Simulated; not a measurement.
## Single-point calculation, with input and output: Si

Si (32 atoms in the cell), computed with DFT r2SCAN, scalar-relativistic, plane waves, PAW, no spin polarisation.

The structure derives from a Materials Project entry. It belongs to a series of runs on one base structure; here: the perfect crystal in a cell of 32 atoms.

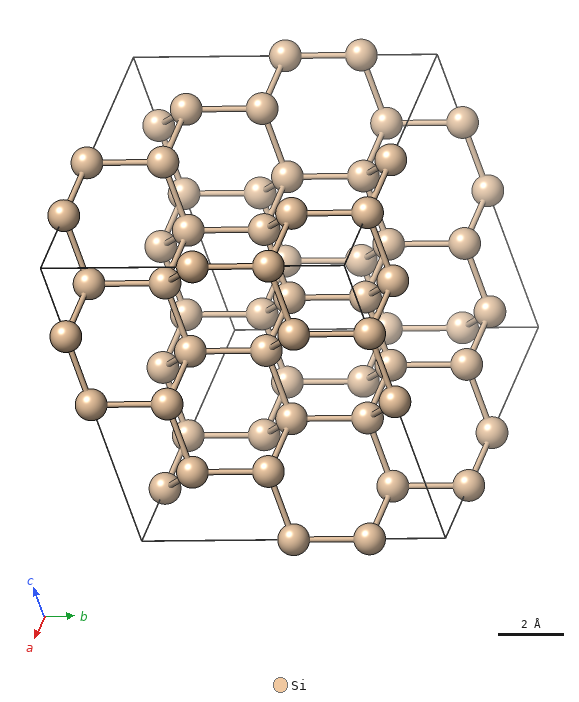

The structure (ball-and-stick view of the cell of the calculation, seen at an oblique angle). Near neighbours in the crystal (not all of them lie inside the picture): Si has 4 Si at 2.36 Å.

The input
```yaml
crystal:
  lattice:
    - [-5.44370238, 5.44370238, -5.44370238]
    - [-5.44370238, -5.44370238, 5.44370238]
    - [5.44370238, 5.44370238, 5.44370238]
  atoms:
    - { symbol: Si, position: [0.0, 0.0, 0.75] }
    - { symbol: Si, position: [0.75, 0.25, 0.75] }
    - { symbol: Si, position: [0.75, 0.0, 0.0] }
    - { symbol: Si, position: [0.5, 0.5, 0.75] }
    - { symbol: Si, position: [0.5, 0.25, 0.0] }
    - { symbol: Si, position: [0.5, 0.0, 0.25] }
    - { symbol: Si, position: [0.25, 0.75, 0.75] }
    - { symbol: Si, position: [0.25, 0.5, 0.0] }
    - { symbol: Si, position: [0.25, 0.25, 0.25] }
    - { symbol: Si, position: [0.25, 0.0, 0.5] }
    - { symbol: Si, position: [0.0, 0.75, 0.0] }
    - { symbol: Si, position: [0.0, 0.5, 0.25] }
    - { symbol: Si, position: [0.0, 0.25, 0.5] }
    - { symbol: Si, position: [0.75, 0.75, 0.25] }
    - { symbol: Si, position: [0.75, 0.5, 0.5] }
    - { symbol: Si, position: [0.5, 0.75, 0.5] }
    - { symbol: Si, position: [0.0, 0.0, 0.5] }
    - { symbol: Si, position: [0.75, 0.25, 0.5] }
    - { symbol: Si, position: [0.75, 0.0, 0.75] }
    - { symbol: Si, position: [0.5, 0.5, 0.5] }
    - { symbol: Si, position: [0.5, 0.25, 0.75] }
    - { symbol: Si, position: [0.5, 0.0, 0.0] }
    - { symbol: Si, position: [0.25, 0.75, 0.5] }
    - { symbol: Si, position: [0.25, 0.5, 0.75] }
    - { symbol: Si, position: [0.25, 0.25, 0.0] }
    - { symbol: Si, position: [0.25, 0.0, 0.25] }
    - { symbol: Si, position: [0.0, 0.75, 0.75] }
    - { symbol: Si, position: [0.0, 0.5, 0.0] }
    - { symbol: Si, position: [0.0, 0.25, 0.25] }
    - { symbol: Si, position: [0.75, 0.75, 0.0] }
    - { symbol: Si, position: [0.75, 0.5, 0.25] }
    - { symbol: Si, position: [0.5, 0.75, 0.25] }
basis:
  ecutwfc: 500
  xc_grid: 3
kpoints:
  mp_grid: { grid: [2, 2, 2], shift: [0.5, 0.5, 0.5] }
hamiltonian:
  xc: r2scan
scf:
  occupations: { method: gaussian, width: 0.01 }
output:
  forces: true
  stress: true
  eigenvalues: true
  write_density: true
  write_potential: true
  elf: true
  volumetric_format: npy
```

Command:
```bash
dft run input.yaml --threads 8 --pin off --max-ram 20480MiB --backend cpu --events-out ev --progress --plain --runs-dir out
```

Log
```
Engine: dft, x86_64-unknown-linux-gnu
Pseudopotentials: kind: paw
Pseudopotential: Si, paw, valence charge 4, recommended cutoff 500 eV (meta_gga), Si.paw
Functional definition: r2SCAN
  parameter k0 = 0.174
  parameter k1 = 0.065
  parameter a1 = 4.9479
  exchange = r2scan_x(k0 = k0, k1 = k1, a1 = a1)
  correlation = r2scan_c
Crystal: 32 atoms, lattice volume = 645.272 Å³
Basis set: ecut = 500 eV, 16415 PW (Γ), exchange–correlation on 216×216×216 points (27 copies of the dense FFT grid, shifted against one another)
Bands: 96, of which v1, the nominal top of the filled ones, is band 64 counted from 1 (63 counted from 0)
Symmetry: 768 space group operations
Space group: Fd-3m (ITA 227), of the structure as read, at distance tolerance 8.6e-5 Å
k-points: 2 of 8
Non-local potential: Si, projectors of the file, l = 0: 2, l = 1: 2, l = 2: 2
PAW form: soft (Blöchl's): semilocal exchange-correlation on the pseudo side does not see the compensation charge
PAW frozen core: Si, regenerated for the run's functional (the file was generated under x = pbe(κ = 0.804, μ = 0.2195149727645171), c = pbe(β = 0.06672455060314922))
PAW one-centre angular grid: Si, 302 points (default); XC on 160 Gauss nodes
Initial density: superposition of atomic densities (neutral atoms: chi_scale 0, normalization atom), corrected by the library's trained network
Initial wavefunctions: pseudopotential atomic-orbital guess
Functional: x = r2scan, c = r2scan; τ floored in thin density (d = 2e-4 eV/Å³)
SCF iter   1: F=—  HF=-20449.831874 eV  |F-HF|=—  |Δ(HF+E_count)|=         —  Δρ=3.13e-3  dr2=4.84e-2  dr2_τ=1.95e-1  ethr=1.77e-3  ⟨swp⟩=6.0  Hψ=874  notcnv=0  defer=23
preconditioner: auto → Resta (q_TF=auto, 2.084 Å⁻¹)  ε∞=4.9  [insulator: Δε(μ)=1.587 eV  Ē_g=8.407 eV  σ=0.010 eV  W_gap=1.00  n_scr=86 (ndim 8)  ℏωp=16.5 eV  f_vac=0.000  D(μ)=0.00/eV (n_scr^D=0)  ε∞_Penn≈4.9]
SCF iter   2: F=—  HF=-20450.077080 eV  |F-HF|=—  |Δ(HF+E_count)|=   2.45e-1  Δρ=2.14e-3  dr2=2.21e-2  dr2_τ=8.63e-5  ethr=3.78e-5  ⟨swp⟩=2.5  Hψ=379  notcnv=0  defer=41
SCF iter   3: F=—  HF=-20450.072912 eV  |F-HF|=—  |Δ(HF+E_count)|=   4.17e-3  Δρ=4.00e-4  dr2=7.19e-4  dr2_τ=2.98e-5  ethr=1.73e-5  ⟨swp⟩=3.0  Hψ=302  notcnv=0  defer=41
SCF iter   4: F=—  HF=-20450.073324 eV  |F-HF|=—  |Δ(HF+E_count)|=   4.13e-4  Δρ=6.25e-5  dr2=9.91e-6  dr2_τ=2.59e-7  ethr=5.61e-7  ⟨swp⟩=3.0  Hψ=309  notcnv=0  defer=41
SCF iter   5: F=—  HF=-20450.073295 eV  |F-HF|=—  |Δ(HF+E_count)|=   2.94e-5  Δρ=1.47e-5  dr2=8.25e-7  dr2_τ=1.54e-8  ethr=7.75e-9  ⟨swp⟩=2.0  Hψ=279  notcnv=0  defer=41
SCF iter   6: F=-20450.073296 eV  HF=-20450.073296 eV  |F-HF|=2.87e-8  |Δ(HF+E_count)|=   8.45e-7  Δρ=2.48e-6  dr2=2.96e-8  dr2_τ=6.41e-10  ethr=7.81e-11  ⟨swp⟩=15.5  Hψ=1484  notcnv=0
SCF 1 converged in 6 iterations: F = -20450.073296 eV  dr2 = 2.96e-8
  greatest PAW one-centre occupation: 0.643 electrons in one spin orbital (limit 2), on the Si atom at site 31 (counted from 0), in its partial waves of l = 0
```

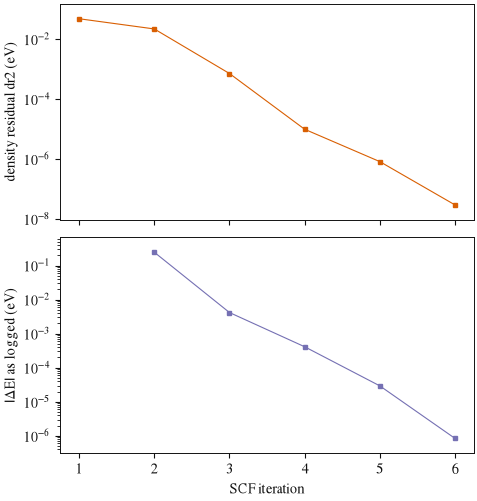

Convergence of the self-consistent field: density residual dr2 and size of the energy change against the SCF iteration. The residual falls at every step.

```
SCF converged after 6 iterations
Free energy (F): -20450.073296 eV
Harris-Foulkes:  -20450.073296 eV  (|F-HF|=2.87e-8)
Internal energy: -20450.073296 eV  (E = F + TS)
E sigma→0 (E₀):  -20450.073296 eV
Fermi energy:    6.084745 eV
--- Per-component energies (eV) ---
  E_band       = 103.185726
  E_kinetic    = 1293.360460
  E_local      = -860.601217  (includes V_loc(G=0)·N_el)
  E_nonlocal   = 800.010637
  E_hartree    = 239.954375
  E_xc         = -1648.279099
  E_vxc        = -1591.913088  (∫ρ·V_xc dr)
  E_paw        = -16624.297371  (= ΣΔE_a)
  E_vpaw       = -79.856526  (= ΣTr[D̂ρ^β])
  E_aug_tail   = 0.000137  (compensation charges beyond the density's cutoff)
  E_vtau       = 62.273567  (kinetic-family band-sum trace: ∫τ·v_τ [+ j·A + Jᵃ·Aᵃ] dr)
  E_ewald      = -3647.775362
  E_core_change = -2.445855  (= ΣΔE_core)
  E_smearing   = -0.000000  (= −TS)
  E_closure    = 0.000000  (closes the sum)
  Σ components = -20450.073296   (vs F -20450.073296, Δ=0.00e0)
--- Forces (eV/Å), atoms counted from 1 ---
  atom   1  Si     0.00000000    -0.00000000    -0.00000000
  atom   2  Si     0.00000000     0.00000000    -0.00000000
  atom   3  Si     0.00000000     0.00000000     0.00000000
  atom   4  Si     0.00000000    -0.00000000    -0.00000000
  atom   5  Si     0.00000000    -0.00000000    -0.00000000
  atom   6  Si     0.00000000     0.00000000    -0.00000000
  atom   7  Si     0.00000000    -0.00000000    -0.00000000
  atom   8  Si     0.00000000     0.00000000    -0.00000000
  atom   9  Si     0.00000000    -0.00000000    -0.00000000
  atom  10  Si     0.00000000    -0.00000000    -0.00000000
  atom  11  Si     0.00000000    -0.00000000    -0.00000000
  atom  12  Si     0.00000000     0.00000000    -0.00000000
  atom  13  Si     0.00000000    -0.00000000     0.00000000
  atom  14  Si     0.00000000     0.00000000    -0.00000000
  atom  15  Si     0.00000000     0.00000000    -0.00000000
  atom  16  Si     0.00000000     0.00000000     0.00000000
  atom  17  Si     0.00000000    -0.00000000     0.00000000
  atom  18  Si     0.00000000    -0.00000000    -0.00000000
  atom  19  Si     0.00000000     0.00000000     0.00000000
  atom  20  Si     0.00000000     0.00000000     0.00000000
  atom  21  Si     0.00000000     0.00000000     0.00000000
  atom  22  Si     0.00000000     0.00000000     0.00000000
  atom  23  Si     0.00000000    -0.00000000    -0.00000000
  atom  24  Si     0.00000000    -0.00000000     0.00000000
  atom  25  Si     0.00000000    -0.00000000     0.00000000
  atom  26  Si     0.00000000    -0.00000000     0.00000000
  atom  27  Si     0.00000000    -0.00000000     0.00000000
  atom  28  Si     0.00000000     0.00000000     0.00000000
  atom  29  Si     0.00000000    -0.00000000     0.00000000
  atom  30  Si     0.00000000     0.00000000    -0.00000000
  atom  31  Si     0.00000000     0.00000000     0.00000000
  atom  32  Si     0.00000000    -0.00000000    -0.00000000
  max |Σ_I F_I| component: 3.77e-26 eV/Å
--- Stress (GPa, compression-positive) ---
        0.057375      -0.000000      -0.000000
       -0.000000       0.057375       0.000000
        0.000000      -0.000000       0.057375
  P = ⅓ Tr σ = 0.0574 GPa (0.574 kbar)
--- Band table (eV) ---
  k-point 0: bands = ["-5.5677", "-5.5677", "-5.5677", "-5.5677", "-3.5606", "-3.5606", "-3.5606", "-3.5606", "-3.5606", "-3.5606", "-3.5606", "-3.5606", "-3.5606", "-3.5606", "-3.5606", "-3.5606", "-0.5539", "-0.5539", "-0.5539", "-0.5539", "-0.5539", "-0.5539", "-0.5539", "-0.5539", "-0.5539", "-0.5539", "-0.5539", "-0.5539", "2.0174", "2.0174", "2.0174", "2.0174", "2.4163", "2.4163", "2.4163", "2.4163", "2.4163", "2.4163", "2.4163", "2.4163", "2.4163", "2.4163", "2.4163", "2.4163", "3.7619", "3.7619", "3.7619", "3.7619", "3.7619", "3.7619", "3.7619", "3.7619", "3.7619", "3.7619", "3.7619", "3.7619", "5.2785", "5.2785", "5.2785", "5.2785", "5.2785", "5.2785", "5.2785", "5.2785", "7.8301", "7.8301", "7.8301", "7.8301", "7.8301", "7.8301", "7.8301", "7.8301", "7.8301", "7.8301", "7.8301", "7.8301", "8.4114", "8.4114", "8.4114", "8.4114", "9.8183", "9.8183", "9.8183", "9.8183", "9.8183", "9.8183", "9.8183", "9.8183", "10.8674", "10.8674", "10.8674", "10.8674", "10.8674", "10.8674", "10.8674", "10.8674"]
  k-point 1: bands = ["-6.1187", "-5.0131", "-5.0131", "-5.0131", "-5.0131", "-4.1323", "-4.1323", "-4.1323", "-4.1323", "-3.8968", "-3.1428", "-3.1428", "-3.1428", "-3.1428", "-1.9811", "-1.9811", "-1.9811", "-1.9811", "-0.7519", "-0.7519", "-0.7519", "-0.7519", "-0.5443", "-0.5443", "-0.5443", "-0.5443", "0.1155", "1.6410", "1.6410", "1.6410", "1.6410", "1.6955", "1.6955", "1.6955", "1.6955", "2.5211", "2.5211", "2.5211", "2.5211", "3.2628", "3.2628", "3.2628", "3.2628", "3.3419", "3.3419", "3.3860", "3.3860", "3.3860", "3.3860", "3.5294", "3.5294", "3.5294", "3.5294", "4.5868", "4.5868", "4.5868", "4.5868", "4.7368", "4.7433", "4.7433", "4.7433", "4.7433", "5.2354", "5.2354", "6.8909", "7.8632", "8.2820", "8.2909", "8.2909", "8.2909", "8.2909", "8.7278", "8.7278", "8.7278", "8.7278", "8.7572", "8.7572", "8.7572", "8.7572", "9.2212", "9.2212", "9.2212", "9.2212", "9.9972", "9.9972", "9.9972", "9.9972", "10.0230", "10.0230", "10.2084", "10.2084", "10.2084", "10.2084", "10.3292", "10.3292", "10.3292"]
```

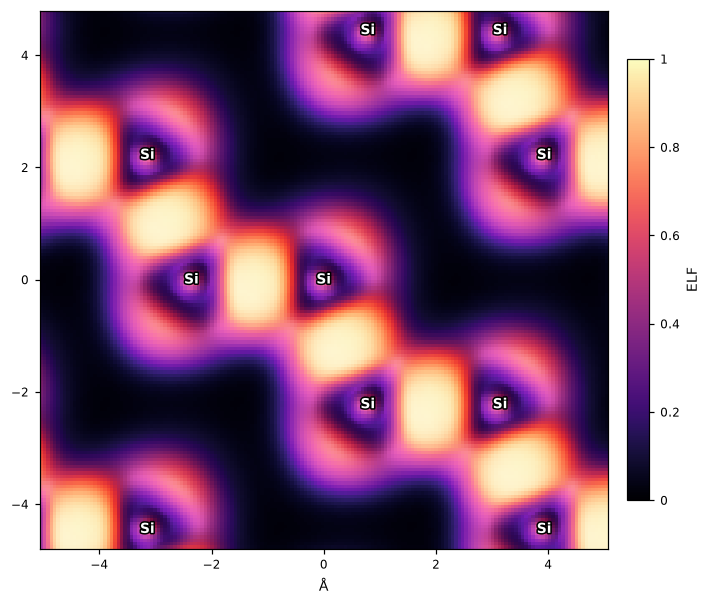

Electron localisation function on the (100) plane of the calculation cell. The plane passes through Si nuclei. Core electrons are frozen (PAW), so the fields are smoothed inside the atomic spheres.

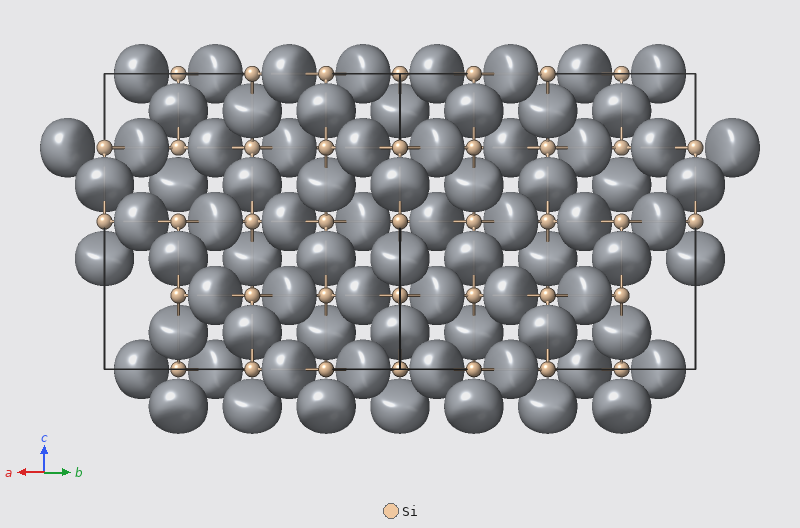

Isosurface of the electron localisation function at 0.75 (grey), seen along [110]. Core shells and regions of very low density are left out. Sticks mark near contacts. The outline is the calculation cell. Along the contacts the grid gives the following. Si–Si (2.36 Å): the ELF peaks at about 0.95 between the atoms, which marks localised, shared-pair bonding.

Key numbers

| quantity | value |
| --- | --- |
| outcome | converged |
| space group (tolerance 0.01 Å) | Fd-3m (227) |
| electrons treated | 128 |
| free energy | −20450.0733 eV |
| Fermi energy | 6.085 eV |
| gap on the k-point mesh | 1.61 eV |
| pressure | 0.06 GPa |
| largest force (length of the vector) | under 0.001 eV/Å |
| hardware | 8 threads of AMD EPYC (Zen 3), 189 GiB of memory available, shared host |
| wall time | 13 s (CPU time 74 s) |
| peak memory | 1.9 GiB |
